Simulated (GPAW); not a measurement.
# NbInO4 (P2/c): changed settings of a GW run in GPAW, part 2 of 2

What do changed inputs do to GW on NbInO4 (P2/c)?

GPAW 26.7.0; LDA and many-body steps on it, plane waves. Known limits of the many-body steps: not at the basis limit; no spin-orbit coupling; coarse k mesh.

So far. Step 2 (Base): The gap on the mesh goes from 3.24 eV to 5.31 eV, a correction of +2.07 eV. Step 5 (Fit frequency of the plasmon pole): Against G0W0 in GPAW (4×2×4 mesh, 115 bands, screening to 50 eV, Godby-Needs plasmon pole), the gap moves by −0.097 eV.

**6. Response cutoff of 2 eV**

Level of this step: G0W0 on LDA, plane waves, PAW (GPAW).

Contents of run.py:

```python
import json
import numpy as np
from gpaw.mpi import world
from gpaw.response.g0w0 import G0W0

gw = G0W0('full.gpw',
    filename='gw',
    kpts=[0, 3, 6, 9],
    bands=(48, 52),
    ecut=2,
    nbands=70,
    integrate_gamma='WS',
    ppa=True)
gw.calculate()
res = {mode: {k: v for k, v in r.items() if k != 'sigma_eskwn'}
       for mode, r in gw.all_results.items()}

if world.rank == 0:
    with open('result.json', 'w') as f:
        json.dump(res, f, default=lambda x: x.tolist())
```

Launch:

```sh
$ mpirun -n 4 gpaw python run.py
```

Numbers of over 12 decimals in the logs are rounded to 6 here.

Log:

```text
Using integrator: PointIntegrator
FrequencyGridDescriptor(from 0.000+0.000j to 0.000+27.211j eV, 2 points)
Nonperiodic BCs:  [False False False]
Using integrator: PointIntegrator
FrequencyGridDescriptor(from 0.000+0.000j to 0.000+27.211j eV, 2 points)
Nonperiodic BCs:  [False False False]
  ___  _ _ _
 |   || | | |
 | | || | | |
 |__ ||_____|
 |___|

BZ k-points: Symmetries present (total): 2

  [... matrices ...]
32 k-points: 4 x 2 x 4 Monkhorst-Pack grid + [1/8,1/4,1/8]
20 k-points in the irreducible part of the Brillouin zone
       k-points in crystal coordinates                weights
   0:     0.00000000    0.00000000    0.00000000          1/32
   1:     0.00000000    0.00000000    0.25000000          2/32
   2:     0.00000000    0.00000000    0.50000000          1/32
[...]
9:     0.25000000    0.00000000    0.50000000          2/32
          ...
  19:     0.50000000    0.50000000    0.50000000          1/32

Distributing spins, k-points and bands (1 x 4 x 4) over 4 processes
Number of blocks: 1

Quasi particle states:
k-points (IBZ indices): [0, 3, 6, 9]
Band range: (48, 52)
  [... matrices ...]
Computational parameters:
Plane wave cut-off: 2 eV
Number of bands: 70
Coulomb cutoff: None
Broadening: 0.1 eV

fxc modes: GW
Kernel: RPA
Using Godby-Needs plasmon-pole approximation:
  Fitting energy: i*E0, E0 = 1.000 Hartree
Summing all q:

Calculating screened Coulomb potential
No Coulomb truncation
FrequencyGridDescriptor(from 0.000+0.000j to 0.000+27.211j eV, 2 points)
Removing empty qpoint cache files...

Calculating chi0 body with:
    Ground state adapter containing:
    Number of spins: 1
    Number of kpoints: 32
    Number of irreducible kpoints: 20
    Number of completely occupied states: 50
    Number of partially occupied states: 50
    Occupied states memory: 22.430419921875 M / cpu

    Linear response parametrization:
    q_c: [0.0, 0.0, 0.0]
    Number of frequency points: 2
    Planewave cutoff: 2.0
    Number of bands: 70
    Number of planewaves: 1
    Broadening (eta): 1e-06
    comm.size: 4
    kncomm.size: 4
    blockcomm.size: 1

    Memory estimate of potentially large arrays:
        chi0_wGG: 3.0517578125e-05 M / cpu
Integrating chi0 body.

Symmetries of q_c:
    Direct symmetries (Uq -> q): 2
    Indirect symmetries (TUq -> q): 0
In total 2 allowed symmetries.

  [... matrices ...]
20 groups of equivalent kpoints. 37.5% reduction.

Integral kind: response function
Integrating chi0 head and wings.

Symmetries of q_c:
    Direct symmetries (Uq -> q): 2
    Indirect symmetries (TUq -> q): 0
In total 2 allowed symmetries.

  [... matrices ...]
20 groups of equivalent kpoints. 37.5% reduction.

Integral kind: response function wings

Calculating chi0 body with:
    Ground state adapter containing:
    Number of spins: 1
    Number of kpoints: 32
    Number of irreducible kpoints: 20
    Number of completely occupied states: 50
    Number of partially occupied states: 50
    Occupied states memory: 22.430419921875 M / cpu

    Linear response parametrization:
    q_c: [0.0, 0.0, 0.25]
    Number of frequency points: 2
    Planewave cutoff: 2.0
    Number of bands: 70
    Number of planewaves: 1
    Broadening (eta): 1e-06
    comm.size: 4
    kncomm.size: 4
    blockcomm.size: 1

    Memory estimate of potentially large arrays:
        chi0_wGG: 3.0517578125e-05 M / cpu
Integrating chi0 body.

Symmetries of q_c:
    Direct symmetries (Uq -> q): 1
    Indirect symmetries (TUq -> q): 0
In total 1 allowed symmetries.

  [... matrices ...]
32 groups of equivalent kpoints. 0.0% reduction.

Integral kind: response function

[... 4 further calls ...]

--- the script ended with ---
ValueError: zero-size array to reduction operation maximum which has no identity
```

Wall time 36 s (4 MPI ranks of Arm Neoverse V1, shared host); peak memory 1.5 GiB.

The run stopped with an error after 36 s.

The program's words: ValueError: zero-size array to reduction operation maximum which has no identity

The fault put into this input: response cutoff of 2 eV.

**7. Bands and relbands together**

Edit run.py of step 6 so:

```diff
@@ -9,6 +9,7 @@
     bands=(48, 52),
-    ecut=2,
-    nbands=70,
+    ecut=50,
+    nbands=115,
     integrate_gamma='WS',
-    ppa=True)
+    ppa=True,
+    relbands=(-1, 1))
 gw.calculate()
```

Launch:

```sh
$ mpirun -n 4 gpaw python run.py
```

Log:

```text
Using integrator: PointIntegrator
FrequencyGridDescriptor(from 0.000+0.000j to 0.000+27.211j eV, 2 points)
Nonperiodic BCs:  [False False False]
Using integrator: PointIntegrator
FrequencyGridDescriptor(from 0.000+0.000j to 0.000+27.211j eV, 2 points)
Nonperiodic BCs:  [False False False]

--- the script ended with ---
ValueError: Use bands or relbands!
```

Run time: 12 s. Hardware: 4 MPI ranks; peak memory 0.66 GiB.

The run stopped with an error after 12 s.

The program's words: ValueError: Use bands or relbands!

The fault put into this input: bands and relbands together.

**8. The runs together**

Times are wall times on 4 MPI ranks of Arm Neoverse V1, shared host, good to a factor of about two.

```tsv
run	mesh	bands	screening cutoff (eV)	DFT gap (eV)	gap on the mesh (eV)	direct (eV)	time
base	4×2×4	115	50	3.239	5.307	5.506	4.3 min
fewer bands	4×2×4	70	50	3.239	5.739	5.923	1.8 min
low response cutoff	4×2×4	115	30	3.239	5.537	5.735	4.1 min
fit frequency of the plasmon pole	4×2×4	115	50	3.239	5.209	5.393	4.3 min
```

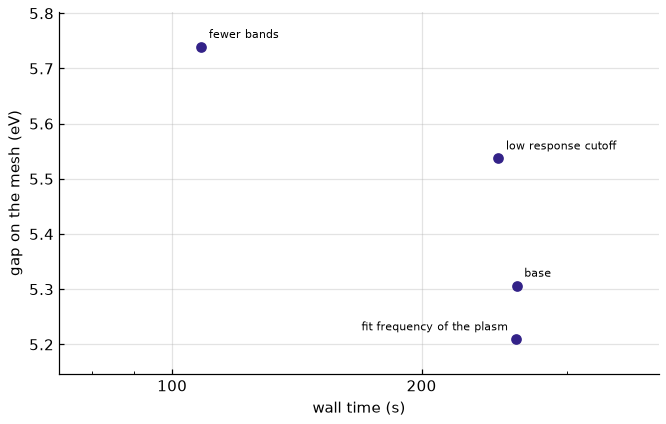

Result against wall time.

**9. Outcome**

```
base                              : 5.307 eV
fewer bands                       : 5.739 eV
low response cutoff               : 5.537 eV
fit frequency of the plasmon pole : 5.209 eV
known limits                      : not at the basis limit; no spin-orbit coupling; coarse k mesh
```

Fewer bands: +0.433 eV against base (keys changed: nbands). Low response cutoff: +0.231 eV against base (keys changed: ecut_chi). Fit frequency of the plasmon pole: −0.097 eV against base (keys changed: E0). Bands and cutoff are finite, so the gap is not at the basis limit. The miss can reach some tenths of an eV and take either sign; the mesh is an error of its own. These stock PAW sets were not made for GW. The 4×2×4 mesh is coarse for this cell, which bears on the long-range parts of exchange and screening. The many-body steps are scalar-relativistic: spin-orbit coupling is not in them.

[Paths, hosts, dates, memory and timing lines, banners, echoed tables and standing remarks are left out of the program output.]

[Logs are printed without paths, hosts, clocks, repeated set-up lines and the standing remarks that a program may print on its own settings, such as how far it seeks lower states.]

[Runs of the session that timed out or met a known fault of the program may be left out.]

[Hosts, paths, dates, database ids (printed as entryN), source tags and the programs' standing remarks are cut or masked in the printed files.]
